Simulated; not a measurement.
# O on the F site in RbScF₄: how the atoms around it move

O on the F site in RbScF₄, a crystal with space group Cmcm: neutral, in a supercell of 24 atoms whose total spin moment was set to 1 μB. The atoms were relaxed with r²SCAN.

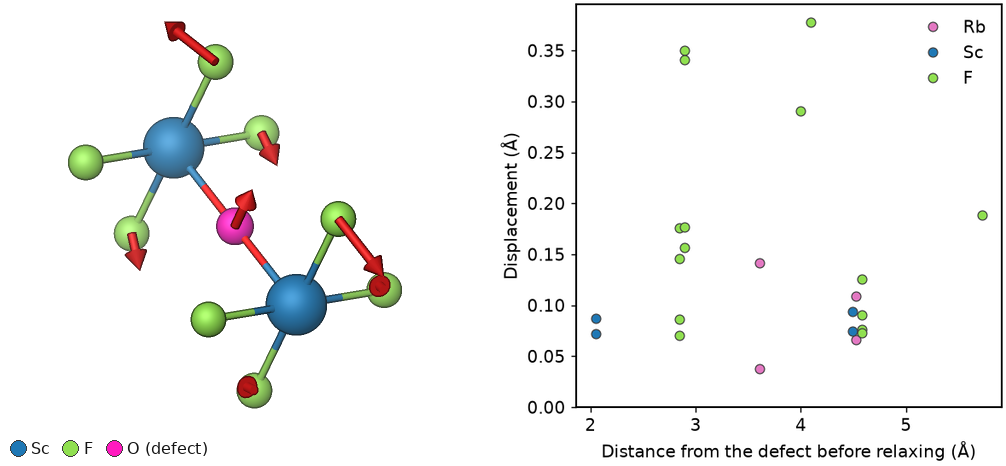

Left: the surroundings of the defect before relaxing, with arrows 4 times as long as the displacements. Right: how far each other atom moves.

The nearest neighbours of the O atom are two Sc. Their distance from it grows from 2.05 to 2.09 Å on average. Most of their motion is sideways. O itself leaves the site's centre by 0.23 Å. The largest displacement of another atom is 0.38 Å; beyond 3.4 Å, half the shortest distance between a defect and its periodic image, no atom moves by more than 0.38 Å.

Run time: 3.3 min on 2 threads of Arm Neoverse V2, shared host (relaxation of atoms, r2SCAN, spin-polarised, Rb4Sc4OF15, 24 atoms, k-mesh 1×1×1, cutoff 500 eV).
